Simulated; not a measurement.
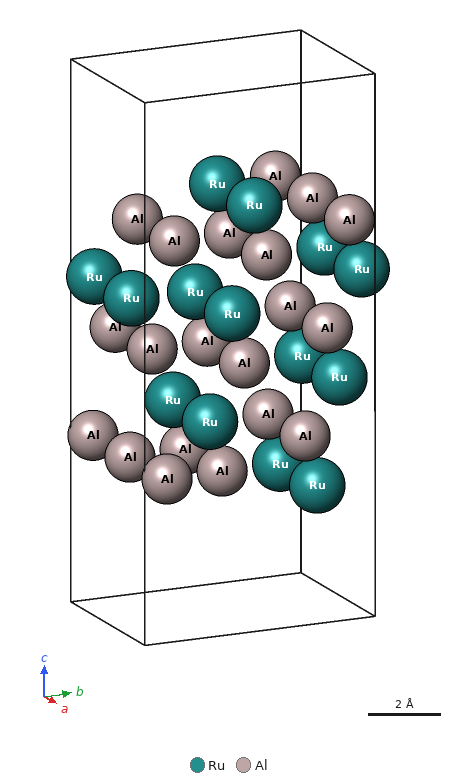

Fig. 1: The input geometry (spheres-only view of the 2 × 1 repeat of the cell, with the vacuum cut short, seen slightly off an axis). An atom can appear more than once, as a periodic image.

# Geometry relaxation, with input and output: Al₃Ru₂ (part 1 of 3)

The run: geometry relaxation of Al₃Ru₂ (slab, 15 atoms in the cell). Method and program: DFT PBE, scalar-relativistic, plane waves, PAW, no spin polarisation.

The structure derives from a Materials Project entry. The input holds or restrains some coordinates. Forces given for the steps count only the free coordinates. It belongs to a series of runs on one base structure; here: clean slab, lower half held.

Log:
```
Warning: crystal.symmetry: narrowed to the stabiliser of the k-point mesh — unitary ops 2 → 1; excluded 1 operation that carries a point of the 10×4×1 mesh (shift [0, 0, 0]) off the mesh (the run samples exactly the mesh kpoints.mp_grid names, as under crystal.symmetry.detect: false, and its converged state has the mesh's symmetry, not the crystal's; ε∞, the Born charges and the force constants of a linear response (`dielectric:` by the response, `phonons.method: dfpt`) are averaged over those of the crystal's operations that the state keeps within a tolerance, where `mesh_tensors`, `unaveraged_element` or `gamma_mean_max_change_ev_ang2` stands beside them; a row that `dielectric.field_direction` solves alone is averaged likewise, with nothing beside; a Γ-centred mesh of equal divisions is mapped onto itself by every operation and keeps the whole group, as does a half-shifted one under kpoints.further_shifts: images)
Engine: dft, x86_64-unknown-linux-gnu
Pseudopotentials: kind: paw
Pseudopotential: Ru, paw, valence charge 16, recommended cutoff 420 eV (normal), Ru.paw
Pseudopotential: Al, paw, valence charge 3, recommended cutoff 420 eV (normal), Al.paw
Functional definition: PBE
  parameter kappa = 0.804
  parameter beta = 0.06672455060314922
  exchange = pbe_x(kappa = kappa, mu = beta*pi^2/3)
  correlation = pbe_c(beta = beta)
Crystal: 15 atoms, lattice volume = 579.857 Å³
Basis set: ecut = 420 eV, 11321 PW (Γ), exchange–correlation on 48×108×360 points (8 copies of the dense FFT grid, shifted against one another)
Bands: 77, of which v1, the nominal top of the filled ones, is band 62 counted from 1 (61 counted from 0)
Symmetry: 1 space group operations
k-points: 22 of 40 (time reversal used)
Non-local potential: Ru, projectors of the file, l = 0: 3, l = 1: 2, l = 2: 2, l = 3: 1
Non-local potential: Al, projectors of the file, l = 0: 2, l = 1: 2, l = 2: 1
PAW form: soft (Blöchl's): semilocal exchange-correlation on the pseudo side does not see the compensation charge
PAW one-centre angular grid: Ru, 590 points (default); XC on 64 Gauss nodes
PAW one-centre angular grid: Al, 110 points (default); XC on 64 Gauss nodes
Initial density: superposition of atomic densities (neutral atoms: chi_scale 0, normalization atom), corrected by the library's trained network
Initial wavefunctions: pseudopotential atomic-orbital guess
Functional: x = pbe(κ = 0.804, μ = 0.2195149727645171), c = pbe(β = 0.06672455060314922)
SCF iter   1: F=—  HF=-40112.152738 eV  |F-HF|=—  |Δ(HF+E_count)|=         —  Δρ=4.07e-3  dr2=1.58e-1  ethr=1.77e-3  p=-0.000 e·Å  D=-5.84e-12 V/Å  ΔV_dip=0.00 eV  dr2_dipole=3.13e-8  V_vac-E_F(+/−)=4.09/4.09 eV  ⟨swp⟩=9.5  Hψ=8636  notcnv=0  defer=5
efield: sawtooth ramp at fractional position 0.9800 (placed from the atoms, in the widest stretch of the axis that holds none; the zero of the levels goes with the place), width 0.0400; the density the first Hamiltonian is built on has a dipole p = -0.000 e·Å; the dipole correction subtracts the counter field D = -5.84e-12 V/Å, which shifts the + side's vacuum level by +0.00 eV against the − side's; the planar-averaged density in the ramp window peaks in size at 1.2e-5 e/Å³
preconditioner: auto → LDOS  [metal: Δε(μ)=0.044 eV  Ē_g=5.197 eV  σ=0.100 eV  W_gap=0.24  n_scr=76 (ndim 8)  ℏωp=13.4 eV  f_vac=0.548  D(μ)=7.40/eV (n_scr^D=34)  β→1.0]
SCF iter   2: F=—  HF=-40112.162566 eV  |F-HF|=—  |Δ(HF+E_count)|=   9.83e-3  Δρ=2.87e-3  dr2=1.70e-1  ethr=1.29e-4  p=0.000 e·Å  D=9.85e-6 V/Å  ΔV_dip=-0.00 eV  dr2_dipole=4.27e-7  V_vac-E_F(+/−)=3.93/3.93 eV  ⟨swp⟩=2.3  Hψ=3065  notcnv=0  defer=152
SCF iter   3: F=—  HF=-40112.143453 eV  |F-HF|=—  |Δ(HF+E_count)|=   1.91e-2  Δρ=1.13e-3  dr2=2.22e-2  ethr=1.29e-4  p=-0.000 e·Å  D=-5.59e-6 V/Å  ΔV_dip=0.00 eV  dr2_dipole=2.62e-8  V_vac-E_F(+/−)=3.96/3.96 eV  ⟨swp⟩=2.0  Hψ=2484  notcnv=0  defer=152
SCF iter   4: F=—  HF=-40112.139497 eV  |F-HF|=—  |Δ(HF+E_count)|=   3.96e-3  Δρ=1.82e-4  dr2=5.26e-4  ethr=1.80e-5  p=-0.000 e·Å  D=-6.36e-8 V/Å  ΔV_dip=0.00 eV  dr2_dipole=6.69e-9  V_vac-E_F(+/−)=3.95/3.95 eV  ⟨swp⟩=3.4  Hψ=3339  notcnv=0  defer=94
SCF iter   5: F=—  HF=-40112.139471 eV  |F-HF|=—  |Δ(HF+E_count)|=   2.57e-5  Δρ=8.45e-5  dr2=8.30e-5  ethr=4.28e-7  p=-0.000 e·Å  D=-1.07e-6 V/Å  ΔV_dip=0.00 eV  dr2_dipole=3.35e-8  V_vac-E_F(+/−)=3.95/3.95 eV  ⟨swp⟩=2.2  Hψ=2541  notcnv=0  defer=94
SCF iter   6: F=-40112.139470 eV  HF=-40112.139470 eV  |F-HF|=2.05e-7  |Δ(HF+E_count)|=   1.43e-6  Δρ=3.12e-5  dr2=1.08e-5  ethr=1.83e-8  p=-0.000 e·Å  D=-1.68e-7 V/Å  ΔV_dip=0.00 eV  dr2_dipole=4.42e-9  V_vac-E_F(+/−)=3.95/3.95 eV  ⟨swp⟩=28.2  Hψ=20649  notcnv=0
SCF 1 converged in 6 iterations: F = -40112.139470 eV  dr2 = 1.08e-5
  greatest PAW one-centre occupation: 0.999 electrons in one spin orbital (limit 2), on the Ru atom at site 14 (counted from 0), in its partial waves of l = 0
relax step   1: F+E_penalty+E_count = -40112.13947012 eV  Δ(F+E_penalty+E_count) = +0.000e0 eV  max|allowed force component| = 1.090e0 eV/Å  Δτ_max = 0.0000 Å  (6 SCF iters, dr2 threshold 2.25e-5 eV, accepted)
Initial density: handed on by an earlier stage of this run
Initial wavefunctions: those handed on with the density
iter 1 solved again at ethr=5.50e-4 eV; its pass at ethr=3.10e-3 eV (dr2=6.77e-1 eV) is discarded
SCF iter   1: F=—  HF=-40112.540282 eV  |F-HF|=—  |Δ(HF+E_count)|=         —  Δρ=1.13e-2  dr2=6.80e-1  ethr=5.50e-4  p=0.000 e·Å  D=7.83e-8 V/Å  ΔV_dip=-0.00 eV  dr2_dipole=1.51e-3  V_vac-E_F(+/−)=3.95/3.95 eV  ⟨swp⟩=1.9  Hψ=6184  notcnv=0  defer=142
efield: sawtooth ramp at fractional position 0.9800 (handed on by an earlier solve), width 0.0400; the density the first Hamiltonian is built on has a dipole p = 0.000 e·Å; the dipole correction subtracts the counter field D = 7.83e-8 V/Å, which shifts the + side's vacuum level by -0.00 eV against the − side's; the planar-averaged density in the ramp window peaks in size at 1.0e-6 e/Å³
preconditioner: auto → LDOS  [metal: Δε(μ)=0.050 eV  Ē_g=5.286 eV  σ=0.100 eV  W_gap=0.27  n_scr=76 (ndim 8)  ℏωp=13.4 eV  f_vac=0.554  D(μ)=6.89/eV (n_scr^D=28)  β→1.0]
SCF iter   2: F=—  HF=-40112.605338 eV  |F-HF|=—  |Δ(HF+E_count)|=   6.51e-2  Δρ=8.57e-3  dr2=1.12e0  ethr=5.50e-4  p=0.012 e·Å  D=3.76e-3 V/Å  ΔV_dip=-0.10 eV  dr2_dipole=4.01e-3  V_vac-E_F(+/−)=3.85/3.95 eV  ⟨swp⟩=2.9  Hψ=3469  notcnv=0  defer=142
SCF iter   3: F=—  HF=-40112.440749 eV  |F-HF|=—  |Δ(HF+E_count)|=   1.65e-1  Δρ=2.23e-3  dr2=5.49e-2  ethr=5.50e-4  p=0.000 e·Å  D=2.99e-5 V/Å  ΔV_dip=-0.00 eV  dr2_dipole=1.07e-3  V_vac-E_F(+/−)=3.95/3.95 eV  ⟨swp⟩=2.1  Hψ=2881  notcnv=0  defer=147
SCF iter   4: F=—  HF=-40112.432086 eV  |F-HF|=—  |Δ(HF+E_count)|=   8.66e-3  Δρ=4.78e-4  dr2=2.13e-3  ethr=4.47e-5  p=-0.000 e·Å  D=-6.52e-5 V/Å  ΔV_dip=0.00 eV  dr2_dipole=1.96e-4  V_vac-E_F(+/−)=3.95/3.95 eV  ⟨swp⟩=2.9  Hψ=3071  notcnv=0  defer=147
SCF iter   5: F=—  HF=-40112.432219 eV  |F-HF|=—  |Δ(HF+E_count)|=   1.33e-4  Δρ=1.60e-4  dr2=2.51e-4  ethr=1.73e-6  p=-0.001 e·Å  D=-1.64e-4 V/Å  ΔV_dip=0.00 eV  dr2_dipole=1.45e-6  V_vac-E_F(+/−)=3.96/3.95 eV  ⟨swp⟩=2.6  Hψ=2698  notcnv=0  defer=147
SCF iter   6: F=-40112.432280 eV  HF=-40112.432267 eV  |F-HF|=1.29e-5  |Δ(HF+E_count)|=   4.79e-5  Δρ=5.82e-5  dr2=2.97e-5  ethr=6.04e-8  p=-0.001 e·Å  D=-2.58e-4 V/Å  ΔV_dip=0.01 eV  dr2_dipole=3.69e-6  V_vac-E_F(+/−)=3.96/3.95 eV  ⟨swp⟩=25.8  Hψ=20184  notcnv=0
SCF 2 converged in 6 iterations: F = -40112.432280 eV  dr2 = 2.97e-5
relax step   2: F+E_penalty+E_count = -40112.43227977 eV  Δ(F+E_penalty+E_count) = -2.928e-1 eV  max|allowed force component| = 4.294e-1 eV/Å  Δτ_max = 0.1972 Å  (6 SCF iters, dr2 threshold 7.43e-5 eV, accepted)
SCF iter   1: F=—  HF=-40112.466249 eV  |F-HF|=—  |Δ(HF+E_count)|=         —  Δρ=3.55e-3  dr2=7.41e-2  ethr=8.61e-4  p=-0.001 e·Å  D=-2.58e-4 V/Å  ΔV_dip=0.01 eV  dr2_dipole=3.69e-3  V_vac-E_F(+/−)=3.96/3.96 eV  ⟨swp⟩=3.6  Hψ=3416  notcnv=0  defer=149
efield: sawtooth ramp at fractional position 0.9800 (handed on by an earlier solve), width 0.0400; the density the first Hamiltonian is built on has a dipole p = -0.001 e·Å; the dipole correction subtracts the counter field D = -2.58e-4 V/Å, which shifts the + side's vacuum level by +0.01 eV against the − side's; the planar-averaged density in the ramp window peaks in size at 1.5e-6 e/Å³
preconditioner: auto → LDOS  [metal: Δε(μ)=0.058 eV  Ē_g=5.272 eV  σ=0.100 eV  W_gap=0.31  n_scr=76 (ndim 8)  ℏωp=13.4 eV  f_vac=0.553  D(μ)=6.75/eV (n_scr^D=28)  β→1.0]
SCF iter   2: F=—  HF=-40112.463113 eV  |F-HF|=—  |Δ(HF+E_count)|=   3.14e-3  Δρ=1.91e-3  dr2=4.79e-2  ethr=6.03e-5  p=-0.002 e·Å  D=-6.75e-4 V/Å  ΔV_dip=0.02 eV  dr2_dipole=6.55e-5  V_vac-E_F(+/−)=3.97/3.95 eV  ⟨swp⟩=3.3  Hψ=3601  notcnv=0  defer=149
SCF iter   3: F=—  HF=-40112.456797 eV  |F-HF|=—  |Δ(HF+E_count)|=   6.32e-3  Δρ=7.80e-4  dr2=1.15e-2  ethr=3.89e-5  p=-0.000 e·Å  D=-6.80e-5 V/Å  ΔV_dip=0.00 eV  dr2_dipole=4.95e-4  V_vac-E_F(+/−)=3.95/3.95 eV  ⟨swp⟩=2.0  Hψ=2561  notcnv=0  defer=149
SCF iter   4: F=—  HF=-40112.455224 eV  |F-HF|=—  |Δ(HF+E_count)|=   1.57e-3  Δρ=2.27e-4  dr2=6.47e-4  ethr=9.38e-6  p=-0.001 e·Å  D=-2.09e-4 V/Å  ΔV_dip=0.01 eV  dr2_dipole=1.07e-4  V_vac-E_F(+/−)=3.96/3.95 eV  ⟨swp⟩=2.1  Hψ=2320  notcnv=0  defer=149
SCF iter   5: F=—  HF=-40112.454962 eV  |F-HF|=—  |Δ(HF+E_count)|=   2.62e-4  Δρ=6.38e-5  dr2=6.68e-5  ethr=5.26e-7  p=-0.001 e·Å  D=-2.02e-4 V/Å  ΔV_dip=0.01 eV  dr2_dipole=7.67e-6  V_vac-E_F(+/−)=3.96/3.95 eV  ⟨swp⟩=2.1  Hψ=2553  notcnv=0  defer=149
SCF iter   6: F=-40112.454982 eV  HF=-40112.454979 eV  |F-HF|=2.99e-6  |Δ(HF+E_count)|=   1.75e-5  Δρ=2.18e-5  dr2=5.81e-6  ethr=9.37e-9  p=-0.001 e·Å  D=-2.02e-4 V/Å  ΔV_dip=0.01 eV  dr2_dipole=1.15e-6  V_vac-E_F(+/−)=3.95/3.95 eV  ⟨swp⟩=24.1  Hψ=18882  notcnv=0
SCF 3 converged in 6 iterations: F = -40112.454982 eV  dr2 = 5.81e-6
relax step   3: F+E_penalty+E_count = -40112.45498210 eV  Δ(F+E_penalty+E_count) = -2.270e-2 eV  max|allowed force component| = 1.128e-1 eV/Å  Δτ_max = 0.0767 Å  (6 SCF iters, dr2 threshold 1.15e-5 eV, accepted)
```

A run of the PBE relaxation behind this (15 atoms in its input) took 4.4 min of wall time on 2 threads of AMD EPYC 7R43 (Zen 3), with a peak memory of 1.3 GiB. Command: `dft run input.yaml --threads 2 --pin off --max-ram 5120MiB --backend cpu --events-out ev --progress --plain --runs-dir out`. The host was shared with other jobs. The program was a development build.
